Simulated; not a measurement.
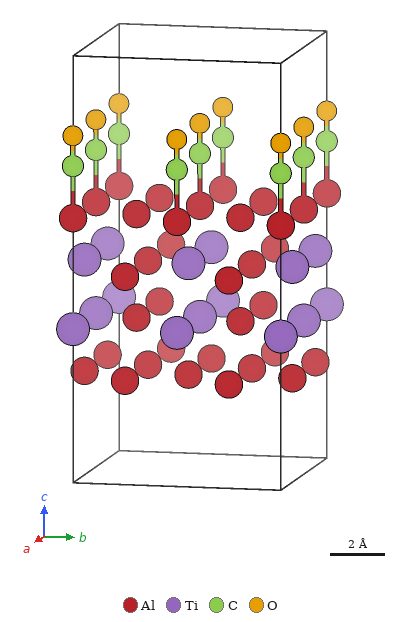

*The input geometry (ball-and-stick view of the 2 × 2 repeat of the cell, with the vacuum cut short, seen slightly off an axis). An atom can appear more than once, as a periodic image.*

## Single-point calculation of Ti2Al6CO

- system: Ti2Al6CO (slab, 10 atoms in the cell)
- method: DFT, PBE, plane waves, PAW, no spin polarisation

The structure derives from an entry of the Crystallography Open Database. Figures and captions count atoms from 1; the log counts them from 0 in places.

Log:
```
Engine: dft, x86_64-unknown-linux-gnu
Pseudopotentials: kind: paw
Pseudopotential: Al, paw, valence charge 3, recommended cutoff 420 eV (normal), Al.paw
Pseudopotential: Ti, paw, valence charge 12, recommended cutoff 420 eV (normal), Ti.paw
Pseudopotential: C, paw, valence charge 4, recommended cutoff 420 eV (normal), C.paw
Pseudopotential: O, paw, valence charge 6, recommended cutoff 420 eV (normal), O.paw
Functional definition: PBE
  parameter kappa = 0.804
  parameter beta = 0.06672455060314922
  exchange = pbe_x(kappa = kappa, mu = beta*pi^2/3)
  correlation = pbe_c(beta = beta)
Crystal: 10 atoms, lattice volume = 413.395 Å³
Basis set: ecut = 420 eV, 8107 PW (Γ), exchange–correlation on 54×54×360 points (8 copies of the dense FFT grid, shifted against one another)
Bands: 36, of which v1, the nominal top of the filled ones, is band 26 counted from 1 (25 counted from 0)
Symmetry: 1 space group operations
Space group: P1 (ITA 1), of the structure as read, at distance tolerance 7.4e-5 Å
k-points: 25 of 49 (time reversal used)
Non-local potential: Al, projectors of the file, l = 0: 2, l = 1: 2, l = 2: 1
Non-local potential: Ti, projectors of the file, l = 0: 3, l = 1: 2, l = 2: 3, l = 3: 1
Non-local potential: C, projectors of the file, l = 0: 2, l = 1: 2, l = 2: 1
Non-local potential: O, projectors of the file, l = 0: 2, l = 1: 2, l = 2: 1
PAW form: soft (Blöchl's): semilocal exchange-correlation on the pseudo side does not see the compensation charge
PAW one-centre angular grid: Al, 110 points (default); XC on 64 Gauss nodes
PAW one-centre angular grid: Ti, 590 points (default); XC on 64 Gauss nodes
PAW one-centre angular grid: C, 110 points (default); XC on 64 Gauss nodes
PAW one-centre angular grid: O, 110 points (default); XC on 64 Gauss nodes
Initial density: superposition of atomic densities (neutral atoms: chi_scale 0, normalization atom), corrected by the library's trained network
Initial wavefunctions: pseudopotential atomic-orbital guess
Functional: x = pbe(κ = 0.804, μ = 0.2195149727645171), c = pbe(β = 0.06672455060314922)
SCF iter   1: F=—  HF=-9041.821692 eV  |F-HF|=—  |Δ(HF+E_count)|=         —  Δρ=5.68e-3  dr2=1.88e0  ethr=1.77e-3  p=-0.174 e·Å  D=-7.63e-2 V/Å  ΔV_dip=2.00 eV  dr2_dipole=9.14e-1  V_vac-E_F(+/−)=6.24/4.24 eV  ⟨swp⟩=9.6  Hψ=5186  notcnv=0
efield: sawtooth ramp at fractional position 0.9808 (placed from the atoms, in the widest stretch of the axis that holds none; the zero of the levels goes with the place), width 0.0400; the density the first Hamiltonian is built on has a dipole p = -0.174 e·Å; the dipole correction subtracts the counter field D = -7.63e-2 V/Å, which shifts the + side's vacuum level by +2.00 eV against the − side's; the planar-averaged density in the ramp window peaks in size at 1.1e-5 e/Å³
preconditioner: auto → LDOS  [metal: Δε(μ)=0.029 eV  Ē_g=5.766 eV  σ=0.100 eV  W_gap=0.16  n_scr=52 (ndim 8)  ℏωp=10.6 eV  f_vac=0.540  D(μ)=4.01/eV (n_scr^D=10)  β→1.0]
SCF iter   2: F=—  HF=-9041.743727 eV  |F-HF|=—  |Δ(HF+E_count)|=   7.80e-2  Δρ=6.31e-3  dr2=1.57e0  ethr=1.77e-3  p=0.039 e·Å  D=1.70e-2 V/Å  ΔV_dip=-0.45 eV  dr2_dipole=5.09e-1  V_vac-E_F(+/−)=4.00/4.45 eV  ⟨swp⟩=3.0  Hψ=1423  notcnv=0  defer=51
SCF iter   3: F=—  HF=-9041.689031 eV  |F-HF|=—  |Δ(HF+E_count)|=   5.47e-2  Δρ=1.36e-3  dr2=8.05e-2  ethr=1.77e-3  p=-0.034 e·Å  D=-1.47e-2 V/Å  ΔV_dip=0.38 eV  dr2_dipole=3.98e-2  V_vac-E_F(+/−)=4.75/4.37 eV  ⟨swp⟩=2.2  Hψ=1215  notcnv=0  defer=17
SCF iter   4: F=—  HF=-9041.684932 eV  |F-HF|=—  |Δ(HF+E_count)|=   4.10e-3  Δρ=2.58e-4  dr2=3.30e-4  ethr=1.55e-4  p=-0.013 e·Å  D=-5.76e-3 V/Å  ΔV_dip=0.15 eV  dr2_dipole=5.46e-5  V_vac-E_F(+/−)=4.55/4.40 eV  ⟨swp⟩=1.3  Hψ=1050  notcnv=0  defer=41
SCF iter   5: F=—  HF=-9041.684862 eV  |F-HF|=—  |Δ(HF+E_count)|=   6.97e-5  Δρ=7.64e-5  dr2=8.44e-5  ethr=6.34e-7  p=-0.011 e·Å  D=-4.92e-3 V/Å  ΔV_dip=0.13 eV  dr2_dipole=9.80e-6  V_vac-E_F(+/−)=4.53/4.40 eV  ⟨swp⟩=3.6  Hψ=1934  notcnv=0  defer=45
SCF iter   6: F=—  HF=-9041.685233 eV  |F-HF|=—  |Δ(HF+E_count)|=   3.71e-4  Δρ=4.23e-5  dr2=2.69e-5  ethr=1.62e-7  p=-0.011 e·Å  D=-4.97e-3 V/Å  ΔV_dip=0.13 eV  dr2_dipole=3.63e-6  V_vac-E_F(+/−)=4.54/4.41 eV  ⟨swp⟩=2.3  Hψ=1297  notcnv=0  defer=45
SCF iter   7: F=—  HF=-9041.685236 eV  |F-HF|=—  |Δ(HF+E_count)|=   2.54e-6  Δρ=1.23e-5  dr2=4.37e-6  ethr=5.17e-8  p=-0.011 e·Å  D=-5.02e-3 V/Å  ΔV_dip=0.13 eV  dr2_dipole=7.77e-7  V_vac-E_F(+/−)=4.54/4.41 eV  ⟨swp⟩=1.1  Hψ=851  notcnv=0  defer=45
SCF iter   8: F=—  HF=-9041.685236 eV  |F-HF|=—  |Δ(HF+E_count)|=   3.24e-8  Δρ=5.06e-6  dr2=2.84e-7  ethr=8.41e-9  p=-0.012 e·Å  D=-5.04e-3 V/Å  ΔV_dip=0.13 eV  dr2_dipole=6.85e-8  V_vac-E_F(+/−)=4.54/4.41 eV  ⟨swp⟩=1.8  Hψ=1077  notcnv=0  defer=45
SCF iter   9: F=-9041.685236 eV  HF=-9041.685236 eV  |F-HF|=8.10e-9  |Δ(HF+E_count)|=   9.87e-9  Δρ=2.02e-6  dr2=2.08e-8  ethr=1.92e-10  p=-0.012 e·Å  D=-5.05e-3 V/Å  ΔV_dip=0.13 eV  dr2_dipole=4.22e-9  V_vac-E_F(+/−)=4.54/4.41 eV  ⟨swp⟩=16.2  Hψ=4493  notcnv=0
SCF 1 converged in 9 iterations: F = -9041.685236 eV  dr2 = 2.08e-8
  greatest PAW one-centre occupation: 0.999 electrons in one spin orbital (limit 2), on the Ti atom at site 2 (counted from 0), in its partial waves of l = 0
```

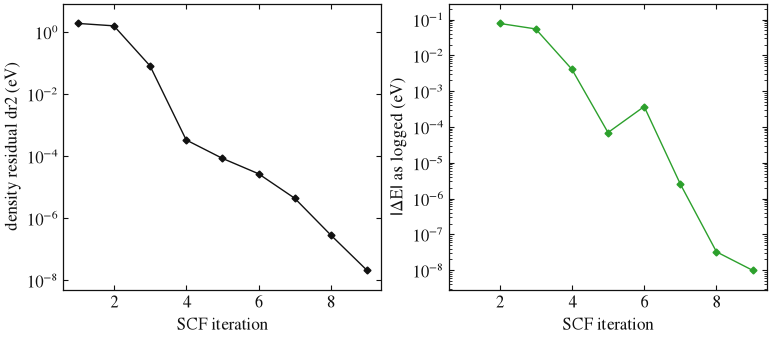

*Convergence of the self-consistent field: density residual dr2 and size of the energy change against the SCF iteration.*

The residual falls at every step.

```
SCF converged after 9 iterations
Free energy (F): -9041.685236 eV
Harris-Foulkes:  -9041.685236 eV  (|F-HF|=8.10e-9)
Internal energy: -9041.662184 eV  (E = F + TS)
E sigma→0 (E₀):  -9041.673710 eV
Entropy (-TS):   -0.023051 eV (-2.305 meV/atom)
Fermi energy:    0.498703 eV
Dipole field:    D = -0.004990 V/Å  (p = -0.011401 e·Å, saw-weighted, corrected)
Work function:   Φ+ = 4.5379 eV   Φ− = 4.4070 eV
Levels:          The Fermi level and band energies are counted from a zero that moves with the ramp; work functions are not
--- Per-component energies (eV) ---
  E_band       = -795.885842
  E_kinetic    = 935.107766
  E_local      = -29853.538180  (includes V_loc(G=0)·N_el)
  E_nonlocal   = 157.295543
  E_hartree    = 14467.651519
  E_xc         = -549.020284
  E_vxc        = -562.819079  (∫ρ·V_xc dr)
  E_paw        = -5157.429868  (= ΣΔE_a)
  E_vpaw       = -407.107970  (= ΣTr[D̂ρ^β])
  E_aug_tail   = 0.002665  (compensation charges beyond the density's cutoff)
  E_efield     = 0.000028  (sawtooth field / dipole correction)
  E_vefield    = -0.122544  (∫n·V_field dr)
  E_ewald      = 10958.268627
  E_smearing   = -0.023051  (= −TS)
  E_closure    = -0.000000  (closes the sum)
  Σ components = -9041.685236   (vs F -9041.685236, Δ=0.00e0)
--- Forces (eV/Å), atoms counted from 1 ---
  atom   1  Al     0.00155069    -0.00000982    -0.17902731
  atom   2  Al    -0.00215754     0.00007331    -0.11954318
  atom   3  Ti     0.00010009    -0.00168711     0.41345508
  atom   4  Al     0.00170386    -0.00104591    -0.12058104
  atom   5  Al    -0.00014927    -0.00064164    -0.00008852
  atom   6  Ti    -0.00074179     0.00363262     0.00469154
  atom   7  Al    -0.00163035    -0.00225957     0.01754470
  atom   8  Al     0.00219470     0.00130610     0.00233769
  atom   9  C     -0.00019729     0.00235172    -0.00291541
  atom  10  O     -0.00067605    -0.00171627    -0.01588983
  max |Σ_I F_I| component: 1.63e-5 eV/Å
--- Band table (eV; the first three rows and the last of 25) ---
  k-point 0: bands = ["-56.2431", "-56.1741", "-32.5743", "-32.5394", "-32.5337", "-32.4943", "-32.4334", "-32.4020", "-24.2398", "-10.1540", "-8.8064", "-8.2057", "-7.0201", "-6.8982", "-6.8370", "-5.2922", "-3.0771", "-1.5148", "-1.3200", "-0.8724", "-0.6585", "-0.5299", "-0.4422", "-0.3034", "-0.1157", "0.0628", "0.7936", "0.8591", "1.3717", "1.5552", "1.6080", "1.6904", "2.9616", "3.2156", "3.3357", "3.4956"]
  k-point 1: bands = ["-56.2430", "-56.1740", "-32.5775", "-32.5392", "-32.5334", "-32.4973", "-32.4332", "-32.4017", "-24.2380", "-10.1048", "-8.6503", "-8.0664", "-6.9451", "-6.8931", "-6.8770", "-5.2140", "-2.9707", "-2.4299", "-2.1100", "-1.0992", "-0.6905", "-0.6281", "-0.2812", "-0.2063", "-0.1400", "0.0845", "0.8333", "1.1861", "1.2893", "1.4165", "1.8776", "2.1100", "2.4477", "3.0075", "3.5819", "3.5955"]
  k-point 2: bands = ["-56.2428", "-56.1737", "-32.5846", "-32.5387", "-32.5326", "-32.5040", "-32.4328", "-32.4011", "-24.2338", "-9.9987", "-8.2135", "-7.6556", "-7.0146", "-6.8814", "-6.6954", "-5.0417", "-3.9405", "-3.5160", "-2.6208", "-1.5847", "-0.8910", "-0.7349", "-0.2341", "-0.1790", "-0.0334", "0.5442", "0.9472", "1.0062", "1.4701", "1.6076", "1.9665", "2.2822", "2.4400", "2.5442", "3.4755", "3.7309"]
  k-point 24: bands = ["-56.2406", "-56.1749", "-32.5740", "-32.5679", "-32.5417", "-32.4977", "-32.4220", "-32.4080", "-24.2265", "-9.8852", "-7.6019", "-7.2280", "-6.8491", "-6.7108", "-5.9083", "-5.4796", "-4.7791", "-4.0175", "-3.0247", "-1.7340", "-1.3453", "-1.1328", "-1.0160", "-0.1881", "0.1699", "0.4568", "0.5724", "0.7827", "1.6426", "1.7643", "1.8781", "2.0480", "2.2205", "2.4413", "2.7965", "3.2718"]
```

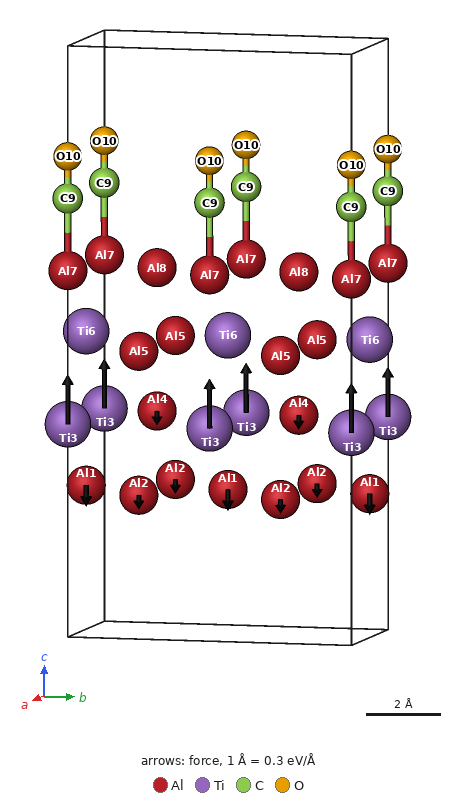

*Forces on the atoms as black arrows (ball-and-stick view of the 1 × 2 repeat of the cell, with the vacuum cut short, seen slightly off an axis; atoms are numbered from 1 in the order of the input); the smallest are left out.*

The largest act on Ti3 (0.41 eV/Å); Al1 (0.18 eV/Å). The geometry is not a stationary point of this energy.

This output came from the following input.

The input:
```yaml
crystal:
  lattice:
    - [3.9332707229, 0.0, 0.0]
    - [0.0, 4.0077470575, 0.0]
    - [0.0, 0.0, 26.2247360002]
  atoms:
    - { symbol: Al, position: [0.5, 0.0, 0.3241214706] }
    - { symbol: Al, position: [0.0, 0.5, 0.3241214706] }
    - { symbol: Ti, position: [0.0, 0.0, 0.3964026187] }
    - { symbol: Al, position: [0.5, 0.5, 0.4042268012] }
    - { symbol: Al, position: [8.96672e-05, 0.4998938608, 0.4751660065] }
    - { symbol: Ti, position: [0.5001360836, -0.0001996446, 0.4858111138] }
    - { symbol: Al, position: [0.0001639875, -2.2207e-05, 0.5576595997] }
    - { symbol: Al, position: [0.4996887931, 0.4998035936, 0.5546050292] }
    - { symbol: C, position: [0.0039128616, 0.9994451209, 0.6334525394] }
    - { symbol: O, position: [0.0065057899, 0.9995477096, 0.6774866201] }
basis:
  ecutwfc: 420
kpoints:
  mp_grid: { grid: [7, 7, 1] }
hamiltonian:
  xc: pbe
scf:
  occupations: { method: gaussian, width: 0.1 }
  lower_state_search: standard
output:
  forces: true
  eigenvalues: true
efield:
  axis: 3
  dipole_correction: true
  ramp_width: 0.04
```

Command:
```bash
dft run input.yaml --threads 2 --pin off --max-ram 5120MiB --backend cpu --events-out ev --progress --plain --runs-dir out
```

Results in brief:

- outcome: converged
- electrons treated: 52
- free energy: −9041.6852 eV
- Fermi energy: 0.499 eV
- gap on the k-point mesh: none (metallic)
- largest force (length of the vector): 0.413 eV/Å
- hardware: 2 threads of AMD EPYC (Zen 5), 32 GiB of memory available, shared host
- wall time: 8.2 s (CPU time 16 s)
- peak memory: 0.78 GiB

Remarks:

Settings chosen away from the usual ones: scf.lower_state_search set to standard.
